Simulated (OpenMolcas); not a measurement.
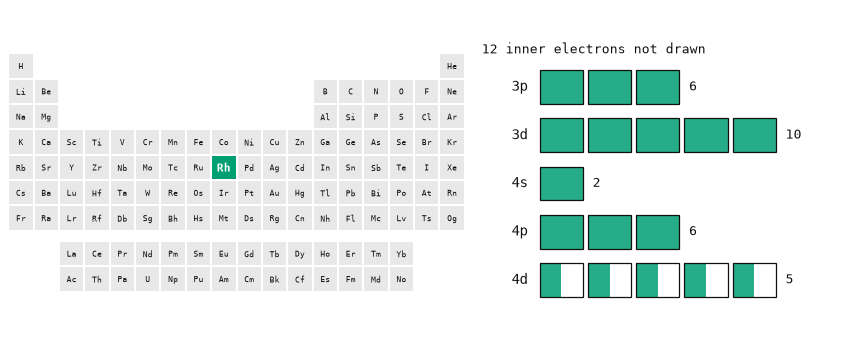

*Left, the place of rhodium in the periodic table; right, the outer shells of the leading configuration of the lowest level: a box for each of the 2l + 1 orbitals, shaded by the share of the shell that is filled, with the electron count at the right.*

**Multiconfigurational calculation for Rh⁴⁺**

System: Rh⁴⁺.
Method: state-averaged SS-CASPT2, IPEA shift 0.25, imaginary shift 0.1 hartree, active space 5 electrons in the shell 4d, basis ANO-RCC-VTZP, DKH2 scalar Hamiltonian, spin-orbit coupling by RASSI with atomic mean-field integrals (OpenMolcas).

### The input
```
&GATEWAY
Coord
1

Rh 0.0 0.0 0.0
Basis=ANO-RCC-VTZP
Group=XYZ
NoMove
AngMom=0.0 0.0 0.0
AMFI
&SEWARD
&RASSCF
FileOrb=start.orb
Symmetry=1
Spin=6
nActEl=5 0 0
Inactive=9 9
Ras2=5 0
CIRoot=1 1 1
SDav=1
CIMx=300
Iter=120 100
PrWF=0.3
OrbListing=Nothing
MaxOrb=0
Atom
>>> COPY $Project.JobIph JOB001
&RASSCF
FileOrb=start.orb
Symmetry=1
Spin=4
nActEl=5 0 0
Inactive=9 9
Ras2=5 0
CIRoot=24 24 1
SDav=24
CIMx=300
Iter=120 100
PrWF=0.3
OrbListing=Nothing
MaxOrb=0
Atom
>>> COPY $Project.JobIph JOB002
&RASSCF
FileOrb=start.orb
Symmetry=1
Spin=2
nActEl=5 0 0
Inactive=9 9
Ras2=5 0
CIRoot=75 75 1
SDav=75
CIMx=300
Iter=120 100
PrWF=0.3
OrbListing=Nothing
MaxOrb=0
Atom
>>> COPY $Project.JobIph JOB003
&RASSI
NrOfJobIphs=3 1 24 75
1
1 2 3 4 5 6 7 8 9 10 11 12 13 14 15 16 17 18 19 20 21 22 23 24
1 2 3 4 5 6 7 8 9 10 11 12 13 14 15 16 17 18 19 20 21 22 23 24 25 26 27
28 29 30 31 32 33 34 35 36 37 38 39 40 41 42 43 44 45 46 47 48 49 50 51
52 53 54 55 56 57 58 59 60 61 62 63 64 65 66 67 68 69 70 71 72 73 74 75
IphNames
JOB001
JOB002
JOB003
EJob
SpinOrbit
DIPRint=1.0
SOCoupling=1000.0
Subsets=2
MEES
Property=10
'ANGMOM' 1 'ANGMOM' 2 'ANGMOM' 3 'MLTPL  1' 1 'MLTPL  1' 2 'MLTPL  1' 3
'AMFI' 1 'AMFI' 2 'AMFI' 3 'MLTPL  2' 6
SOProperty=3
'ANGMOM' 1 'ANGMOM' 2 'ANGMOM' 3
>>> COPY JOB001 $Project.JobIph
&CASPT2
Multistate=1 1
Frozen=9 9
IPEA=0.25
Imaginary=0.1
MaxIter=60
WThr=0.0 0.3 0.05
PrWF=0.5
NoMix
>>> COPY JOB002 $Project.JobIph
&CASPT2
Multistate=24 1 2 3 4 5 6 7 8 9 10 11 12 13 14 15 16 17 18 19 20 21 22
23 24
Frozen=9 9
IPEA=0.25
Imaginary=0.1
MaxIter=60
WThr=0.0 0.3 0.05
PrWF=0.5
NoMix
>>> COPY JOB003 $Project.JobIph
&CASPT2
Multistate=75 1 2 3 4 5 6 7 8 9 10 11 12 13 14 15 16 17 18 19 20 21 22
23 24 25 26 27 28 29 30 31 32 33 34 35 36 37 38 39 40 41 42 43 44 45 46
47 48 49 50 51 52 53 54 55 56 57 58 59 60 61 62 63 64 65 66 67 68 69 70
71 72 73 74 75
NoMult
Frozen=9 9
IPEA=0.25
Imaginary=0.1
MaxIter=60
WThr=0.0 0.3 0.05
PrWF=0.5
NoMix
```

The file start.orb holds starting orbitals from an earlier step. A driver script formed the levels outside the program, from RASSI's spin-orbit matrix and the CASPT2 energies (for multi-state variants, the effective Hamiltonian), averaged over the components of each term or state. The log and the time are those of the CASPT2 step.

Command:
```bash
OMP_NUM_THREADS=1 MOLCAS_MEM=1689 MOLCAS_PROJECT=a pymolcas a.inp > a.log  # once for each step of the input, in one work folder
```

### Output (extracts)
```
--- CASPT2 ---
Orbital specifications:
      -----------------------

      Symmetry species                           1   2
                                                ag  au
      Frozen orbitals                            9   9
      Inactive orbitals                          0   0
      Active orbitals                            5   0
      Secondary orbitals                        22  23
      Deleted orbitals                           0   0
      Number of basis functions                 36  32
Type of calculation                        SS-CASPT2
      Fock operator                              state-specific
      IPEA shift                                 0.25
      Real shift                                 0.00
      Imaginary shift                            0.10
      The input orbitals will be transformed to quasi-canonical
Reference energy:       -4776.9835895383
      E2 (Non-variational):      -0.0656009580
      Shift correction:          -0.0000283656
      E2 (Variational):          -0.0656293237
      Total energy:           -4777.0492188620
      Residual norm:              0.0000000000
      Reference weight:           0.98720
      Contributions to the CASPT2 correlation energy
      Active & Virtual Only:         -0.0656009580
      One Inactive Excited:           0.0000000000
      Two Inactive Excited:           0.0000000000
::    CASPT2 Root  1     Total energy:  -4777.04921886
--- CASPT2 ---
Orbital specifications:
      -----------------------

      Symmetry species                           1   2
                                                ag  au
      Frozen orbitals                            9   9
      Inactive orbitals                          0   0
      Active orbitals                            5   0
      Secondary orbitals                        22  23
      Deleted orbitals                           0   0
      Number of basis functions                 36  32
Type of calculation                        MS-CASPT2
      Fock operator                              state-specific
      IPEA shift                                 0.25
      Real shift                                 0.00
      Imaginary shift                            0.10
      The input orbitals will be transformed to quasi-canonical
Reference energy:       -4776.8446349438
      E2 (Non-variational):      -0.0734409812
      Shift correction:          -0.0000356917
      E2 (Variational):          -0.0734766729
      Total energy:           -4776.9181116167
      Residual norm:              0.0000000212
      Reference weight:           0.98519
      Contributions to the CASPT2 correlation energy
      Active & Virtual Only:         -0.0734409812
      One Inactive Excited:           0.0000000000
      Two Inactive Excited:           0.0000000000
Reference energy:       -4776.8446349438
      E2 (Non-variational):      -0.0733869044
      Shift correction:          -0.0000356703
      E2 (Variational):          -0.0734225747
      Total energy:           -4776.9180575184
      Residual norm:              0.0000000224
      Reference weight:           0.98521
      Contributions to the CASPT2 correlation energy
      Active & Virtual Only:         -0.0733869044
      One Inactive Excited:           0.0000000000
      Two Inactive Excited:           0.0000000000
::    CASPT2 Root  1     Total energy:  -4776.91811162
::    CASPT2 Root  2     Total energy:  -4776.91805752
::    CASPT2 Root  3     Total energy:  -4776.91817972
::    CASPT2 Root  4     Total energy:  -4776.91814572
::    CASPT2 Root  5     Total energy:  -4776.91809221
::    CASPT2 Root  6     Total energy:  -4776.91813394
::    CASPT2 Root  7     Total energy:  -4776.91811238
::    CASPT2 Root  8     Total energy:  -4776.91808166
::    CASPT2 Root  9     Total energy:  -4776.91805691
::    CASPT2 Root 10     Total energy:  -4776.90754166
::    CASPT2 Root 11     Total energy:  -4776.90750373
::    CASPT2 Root 12     Total energy:  -4776.90752380
::    CASPT2 Root 13     Total energy:  -4776.89579583
::    CASPT2 Root 14     Total energy:  -4776.89576867
::    CASPT2 Root 15     Total energy:  -4776.89578295
::    CASPT2 Root 16     Total energy:  -4776.89574983
::    CASPT2 Root 17     Total energy:  -4776.89578691
::    CASPT2 Root 18     Total energy:  -4776.84301651
::    CASPT2 Root 19     Total energy:  -4776.84305918
::    CASPT2 Root 20     Total energy:  -4776.84289317
::    CASPT2 Root 21     Total energy:  -4776.84298375
::    CASPT2 Root 22     Total energy:  -4776.84333197
::    CASPT2 Root 23     Total energy:  -4776.84301398
::    CASPT2 Root 24     Total energy:  -4776.84293035
::    MS-CASPT2 Root  1     Total energy:  -4776.91842052
::    MS-CASPT2 Root  2     Total energy:  -4776.91828487
::    MS-CASPT2 Root  3     Total energy:  -4776.91826701
::    MS-CASPT2 Root  4     Total energy:  -4776.91818959
::    MS-CASPT2 Root  5     Total energy:  -4776.91810210
::    MS-CASPT2 Root  6     Total energy:  -4776.91806785
--- CASPT2 ---
Orbital specifications:
      -----------------------

      Symmetry species                           1   2
                                                ag  au
      Frozen orbitals                            9   9
      Inactive orbitals                          0   0
      Active orbitals                            5   0
      Secondary orbitals                        22  23
      Deleted orbitals                           0   0
      Number of basis functions                 36  32
Type of calculation                        SS-CASPT2
      Fock operator                              state-specific
      IPEA shift                                 0.25
      Real shift                                 0.00
      Imaginary shift                            0.10
      The input orbitals will be transformed to quasi-canonical
Reference energy:       -4776.7843335688
      E2 (Non-variational):      -0.0704002511
      Shift correction:          -0.0000320230
      E2 (Variational):          -0.0704322741
      Total energy:           -4776.8547658428
      Residual norm:              0.0000007284
      Reference weight:           0.98602
      Contributions to the CASPT2 correlation energy
      Active & Virtual Only:         -0.0704002511
      One Inactive Excited:           0.0000000000
      Two Inactive Excited:           0.0000000000
Reference energy:       -4776.7843335688
      E2 (Non-variational):      -0.0702027520
      Shift correction:          -0.0000317105
      E2 (Variational):          -0.0702344625
      Total energy:           -4776.8545680313
      Residual norm:              0.0000007271
      Reference weight:           0.98610
      Contributions to the CASPT2 correlation energy
      Active & Virtual Only:         -0.0702027520
      One Inactive Excited:           0.0000000000
      Two Inactive Excited:           0.0000000000
::    CASPT2 Root  1     Total energy:  -4776.85476584
::    CASPT2 Root  2     Total energy:  -4776.85456803
::    CASPT2 Root  3     Total energy:  -4776.85462956
::    CASPT2 Root  4     Total energy:  -4776.85461403
::    CASPT2 Root  5     Total energy:  -4776.85456419
::    CASPT2 Root  6     Total energy:  -4776.85450179
::    CASPT2 Root  7     Total energy:  -4776.85451092
::    CASPT2 Root  8     Total energy:  -4776.85475526
::    CASPT2 Root  9     Total energy:  -4776.85469078
::    CASPT2 Root 10     Total energy:  -4776.85453815
::    CASPT2 Root 11     Total energy:  -4776.85459502
::    CASPT2 Root 12     Total energy:  -4776.85464754
::    CASPT2 Root 13     Total energy:  -4776.85461268
::    CASPT2 Root 14     Total energy:  -4776.84634084
::    CASPT2 Root 15     Total energy:  -4776.84635769
::    CASPT2 Root 16     Total energy:  -4776.84629901
::    CASPT2 Root 17     Total energy:  -4776.84637554
::    CASPT2 Root 18     Total energy:  -4776.84629119
::    CASPT2 Root 19     Total energy:  -4776.84079830
::    CASPT2 Root 20     Total energy:  -4776.84085105
::    CASPT2 Root 21     Total energy:  -4776.84079738
::    CASPT2 Root 22     Total energy:  -4776.84095955
::    CASPT2 Root 23     Total energy:  -4776.84077419
::    CASPT2 Root 24     Total energy:  -4776.84080629
::    CASPT2 Root 25     Total energy:  -4776.84090799
::    CASPT2 Root 26     Total energy:  -4776.82126551
::    CASPT2 Root 27     Total energy:  -4776.82115547
::    CASPT2 Root 28     Total energy:  -4776.82111764
::    CASPT2 Root 29     Total energy:  -4776.82129172
::    CASPT2 Root 30     Total energy:  -4776.82119977
```

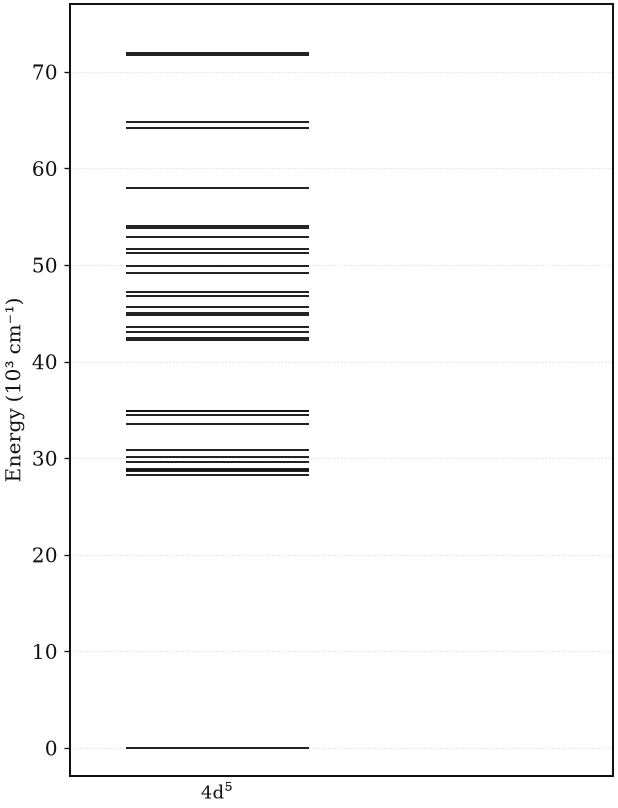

*Level diagram of Rh⁴⁺ (rhodium, Z = 45).*

The lowest level is 4d⁵ ⁶S₅/₂. The first excited level, 4d⁵ ⁴G₅/₂, lies at 28,300 cm⁻¹. All levels drawn have even parity, so no electric dipole line joins them. The leading LS term holds 82 % of a level on average, 99 % of the ground level. The ground level has g = 1.997. Spin-orbit coupling puts the ground level 378 cm⁻¹ below the lowest spin-free term.

| Configuration | Level | E (cm⁻¹) | Landé g |
| --- | --- | --- | --- |
| 4d⁵ | ⁶S₅/₂ | 0 | 1.997 |
| 4d⁵ | ⁴G₅/₂ | 28,260 | 0.643 |
| 4d⁵ | ⁴G₇/₂ | 28,680 | 0.992 |
| 4d⁵ | ⁴G₁₁/₂ | 28,820 | 1.270 |
| 4d⁵ | ⁴G₉/₂ | 28,910 | 1.172 |
| 4d⁵ | ⁴P₅/₂ | 29,580 | 1.465 |
| 4d⁵ | ⁴P₃/₂ | 30,120 | 1.592 |
| 4d⁵ | ⁴P₁/₂ | 30,850 | 2.349 |
| 4d⁵ | ⁴D₇/₂ | 33,570 | 1.417 |
| 4d⁵ | ⁴D₁/₂ | 34,450 | 0.314 |
| 4d⁵ | ⁴D₅/₂ | 34,860 | 1.415 |
| 4d⁵ | ⁴D₃/₂ | 34,930 | 1.321 |
| 4d⁵ | ²I₁₁/₂ | 42,230 | 0.939 |
| 4d⁵ | J = 5/2 (even, mixed) | 42,470 | 1.069 |
| 4d⁵ | ²I₁₃/₂ | 43,090 | 1.077 |
| 4d⁵ | ²D₃/₂ | 43,550 | 0.645 |
| 4d⁵ | ⁴F₇/₂ | 44,850 | 1.188 |
| 4d⁵ | ⁴F₉/₂ | 44,980 | 1.299 |

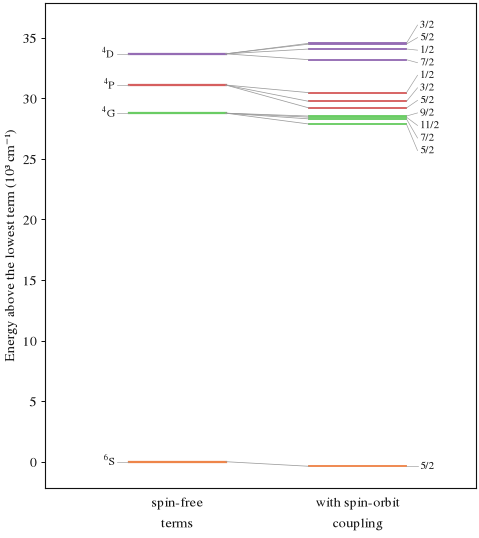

*Terms of Rh⁴⁺ (rhodium, Z = 45) without and with spin-orbit coupling; numbers at the right are J.*

⁶S (at 0) gives the one level J = 5/2; ⁴G (at 28,800 cm⁻¹) splits over 660 cm⁻¹ into J = 5/2, 7/2, 11/2, 9/2 from the bottom up (irregular); ⁴P (at 31,100 cm⁻¹) splits over 1,270 cm⁻¹ into J = 5/2, 3/2, 1/2 from the bottom up (inverted); ⁴D (at 33,700 cm⁻¹) splits over 1,360 cm⁻¹ into J = 7/2, 1/2, 5/2, 3/2 from the bottom up (irregular). The ground level lies 378 cm⁻¹ below the lowest term.

### Key numbers

- outcome: converged
- lowest level: 4d⁵ ⁶S₅/₂
- first excited level: 4d⁵ ⁴G₅/₂, 28,255 cm⁻¹
- energy of the lowest spin-free term: −4777.04922 hartree
- energy of the lowest spin-orbit level: −4777.05094 hartree
- CASPT2 correlation energy: −0.0656 hartree
- largest spread among components of a term: 96.3 cm⁻¹
- lowest reference weight: 0.975
- hardware: 1 CPU thread, shared host
- wall time: 7.9 s

### Notes

The components of ⁴F, which symmetry makes degenerate, are split by 96 cm⁻¹ in CASPT2, and those of 3 more by over 50 cm⁻¹. This is an artefact; the levels of such states rest on averages and are uncertain by about as much. The run is of multi-state type; this report uses its single-state energies. Caveats: only configurations of the active space are included; some levels are strong mixtures of terms (leading term under 70 %).
